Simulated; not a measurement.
**Single-point calculation of S**

S (R-3m, 1 atom in the cell), computed with DFT PBE, scalar-relativistic, plane waves, PAW, no spin polarisation.

The structure derives from an entry of the Crystallography Open Database.

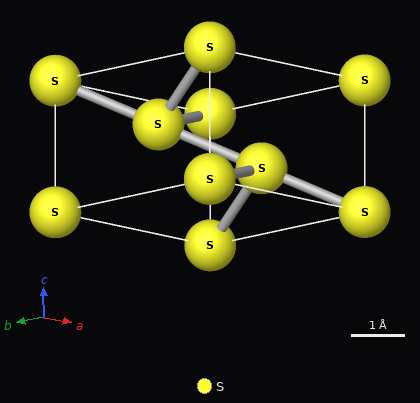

*The structure (ball-and-stick view of the cell 3 times as large as that of the calculation, set on its symmetry axes, seen at an oblique angle).*

Near neighbours in the crystal (not all of them lie inside the picture): S has 6 S at 2.15 Å.

### The input
```yaml
crystal:
  lattice:
    - [1.6965139248, 0.9794827712, 0.8978867568]
    - [-1.6965139248, 0.9794827712, 0.8978867568]
    - [0.0, -1.9589655423, 0.8978867568]
  atoms:
    - { symbol: S, position: [0.0, 0.0, 0.0] }
basis:
  ecutwfc: 420
kpoints:
  mp_grid: { grid: [21, 21, 21] }
  band_path:
    path:
      - [[0.0, 0.0, 0.0], [0.5, 0.0, 0.0], [0.5, -0.5, 0.5], [0.30672156, -0.69327844, 0.30672156]]
      - [[0.30672156, 0.30672156, 0.30672156], [0.0, 0.0, 0.0], [0.5, -0.5, 0.0]]
    npoints: 12
hamiltonian:
  xc: pbe
scf:
  occupations: { method: fermi_dirac, width: 0.1 }
  n_extra_bands: 6
output:
  forces: true
  stress: true
  eigenvalues: true
```

Run on 1 thread of Intel Xeon (Sapphire Rapids), 64 GiB of memory available, shared host.

Run as:
```bash
dft run input.yaml --threads 1 --pin off --max-ram 2560MiB --backend cpu --events-out ev --progress --plain --runs-dir out
```

### What the program printed
```
scf.n_extra_bands = 6 over 3 filled bands (N_el = 6.0): the run solves 9 bands
Engine: dft, x86_64-unknown-linux-gnu
Pseudopotentials: kind: paw
Pseudopotential: S, paw, valence charge 6, recommended cutoff 420 eV (normal), S.paw
Functional definition: PBE
  parameter kappa = 0.804
  parameter beta = 0.06672455060314922
  exchange = pbe_x(kappa = kappa, mu = beta*pi^2/3)
  correlation = pbe_c(beta = beta)
Crystal: 1 atoms, lattice volume = 8.952 Å³
Basis set: ecut = 420 eV, 189 PW (Γ), exchange–correlation on 30×30×30 points (8 copies of the dense FFT grid, shifted against one another)
Bands: 9, of which v1, the nominal top of the filled ones, is band 3 counted from 1 (2 counted from 0)
Symmetry: 12 space group operations
Space group: R-3m (ITA 166), of the structure as read, at distance tolerance 2.1e-5 Å
k-points: 891 of 9261
Non-local potential: S, projectors of the file, l = 0: 2, l = 1: 2, l = 2: 2
PAW form: soft (Blöchl's): semilocal exchange-correlation on the pseudo side does not see the compensation charge
PAW one-centre angular grid: S, 110 points (default); XC on 64 Gauss nodes
Initial density: superposition of atomic densities (neutral atoms: chi_scale 0, normalization atom), corrected by the library's trained network
Initial wavefunctions: pseudopotential atomic-orbital guess
Functional: x = pbe(κ = 0.804, μ = 0.2195149727645171), c = pbe(β = 0.06672455060314922)
SCF iter   1: F=—  HF=-899.191952 eV  |F-HF|=—  |Δ(HF+E_count)|=         —  Δρ=1.78e-2  dr2=9.97e-3  ethr=1.77e-3  ⟨swp⟩=5.8  Hψ=64716  notcnv=0  defer=18
preconditioner: auto → none  [metal: Δε(μ)=0.040 eV  Ē_g=24.332 eV  σ=0.100 eV  W_gap=0.10  n_scr=0 (ndim 8)  ℏωp=30.4 eV  f_vac=0.000  D(μ)=0.31/eV (n_scr^D=0)]
SCF iter   2: F=—  HF=-899.185422 eV  |F-HF|=—  |Δ(HF+E_count)|=   6.53e-3  Δρ=8.28e-3  dr2=1.91e-3  ethr=1.66e-4  ⟨swp⟩=1.0  Hψ=15151  notcnv=0  defer=137
SCF iter   3: F=—  HF=-899.186080 eV  |F-HF|=—  |Δ(HF+E_count)|=   6.58e-4  Δρ=6.33e-4  dr2=1.04e-5  ethr=3.18e-5  ⟨swp⟩=1.0  Hψ=7028  notcnv=0  defer=137
SCF iter   4: F=—  HF=-899.186140 eV  |F-HF|=—  |Δ(HF+E_count)|=   6.01e-5  Δρ=4.56e-5  dr2=9.80e-8  ethr=1.73e-7  ⟨swp⟩=2.1  Hψ=9574  notcnv=0  defer=137
iter 5 did not close the SCF: its close was put off for the readings that it lacked (scf_convergence_deferred on its scf_iter line)
SCF iter   5: F=-899.186140 eV  HF=-899.186140 eV  |F-HF|=5.21e-10  |Δ(HF+E_count)|=   2.42e-8  Δρ=1.47e-5  dr2=8.10e-9  ethr=1.63e-9  ⟨swp⟩=2.0  Hψ=9158  notcnv=0  defer=137
SCF iter   6: F=-899.186140 eV  HF=-899.186140 eV  |F-HF|=1.98e-11  |Δ(HF+E_count)|=  7.15e-11  Δρ=8.53e-7  dr2=2.06e-11  ethr=1.35e-10  ⟨swp⟩=4.2  Hψ=34812  notcnv=0
SCF 1 converged in 6 iterations: F = -899.186140 eV  dr2 = 2.06e-11
  greatest PAW one-centre occupation: 0.890 electrons in one spin orbital (limit 2), on the S atom at site 0 (counted from 0), in its partial waves of l = 0
```

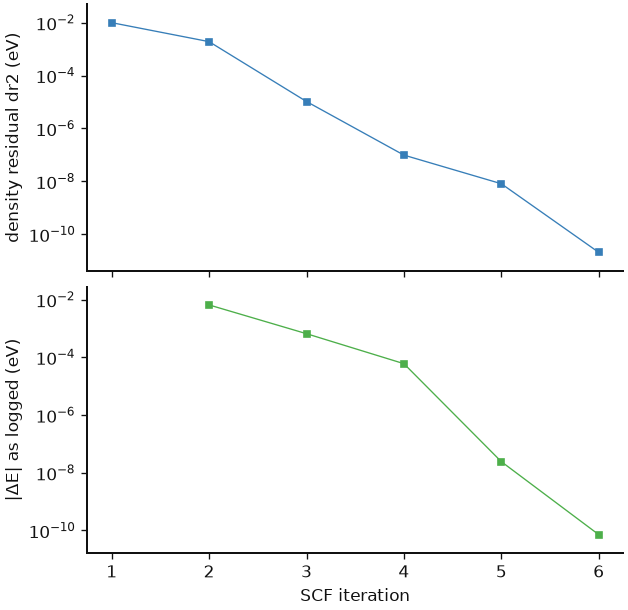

*Convergence of the self-consistent field: density residual dr2 and size of the energy change against the SCF iteration.*

The residual falls at every step.

```
NSCF: frozen V_eff on 62 k-points
SCF converged after 6 iterations
Free energy (F): -899.186140 eV
Harris-Foulkes:  -899.186140 eV  (|F-HF|=1.98e-11)
Internal energy: -899.176107 eV  (E = F + TS)
E sigma→0 (E₀):  -899.181123 eV
Entropy (-TS):   -0.010033 eV (-10.033 meV/atom)
Fermi energy:    21.273582 eV
--- Per-component energies (eV) ---
  E_band       = 67.129203
  E_kinetic    = 123.012358
  E_local      = 4.805261  (includes V_loc(G=0)·N_el)
  E_nonlocal   = 29.540868
  E_hartree    = 5.154929
  E_xc         = -102.780985
  E_vxc        = -95.163738  (∫ρ·V_xc dr)
  E_paw        = -600.642521  (= ΣΔE_a)
  E_vpaw       = -5.375410  (= ΣTr[D̂ρ^β])
  E_aug_tail   = 0.000001  (compensation charges beyond the density's cutoff)
  E_ewald      = -358.266017
  E_smearing   = -0.010033  (= −TS)
  E_closure    = 0.000000  (closes the sum)
  Σ components = -899.186140   (vs F -899.186140, Δ=0.00e0)
--- Forces (eV/Å), atoms counted from 1 ---
  atom   1  S      0.00000000     0.00000000     0.00000000
  max |Σ_I F_I| component: 1.28e-33 eV/Å
--- Stress (GPa, compression-positive) ---
      149.966741       0.000000       0.000000
       -0.000000     149.966741       0.000000
       -0.000000       0.000000     149.991205
  P = ⅓ Tr σ = 149.9749 GPa (1499.749 kbar)
--- Band table (eV; the first three rows and the last of 891) ---
  k-point 0: bands = ["-3.8350", "25.2365", "28.4109", "28.4109", "29.0590", "29.0590", "36.3853", "41.7972", "41.7972"]
  k-point 1: bands = ["-3.7553", "24.7737", "26.8391", "28.0470", "29.4495", "30.9231", "36.4723", "41.4712", "41.5513"]
  k-point 2: bands = ["-3.5165", "23.0489", "26.0180", "27.5403", "30.0125", "32.9653", "36.6242", "40.7431", "41.1125"]
  k-point 890: bands = ["13.0196", "13.5757", "16.0264", "17.2866", "20.9059", "21.3417", "37.3605", "42.9702", "51.8307"]
```

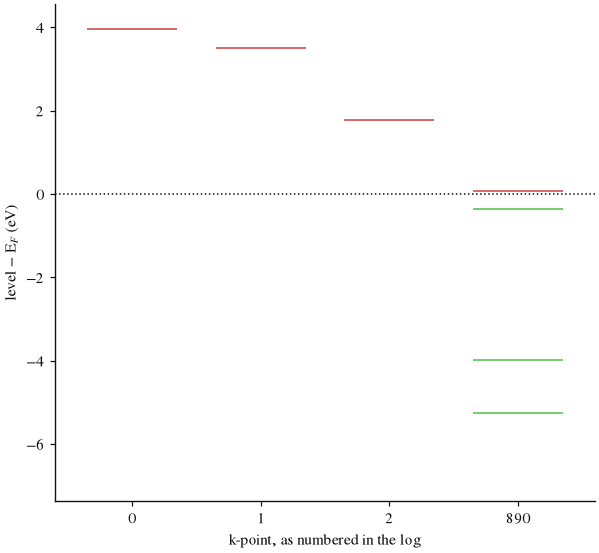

*Kohn–Sham levels near the Fermi level (dotted) at the few k-points that the log prints; levels within 0.02 eV of each other stand side by side.*

The system is metallic on the full mesh.

### Results in brief

```csv
quantity,value
outcome,converged
space group (tolerance 0.01 Å),R-3m (166)
electrons treated,6
free energy,−899.1861 eV
Fermi energy,21.274 eV
gap on the k-point mesh,none (metallic)
pressure,149.97 GPa
largest force (length of the vector),under 0.001 eV/Å
wall time,5.7 s
peak memory,0.38 GiB
```

### Notes

Results for this metal are sensitive to the k-point mesh. The cell is under a pressure of 150 GPa at this level, so it is not at its equilibrium volume.
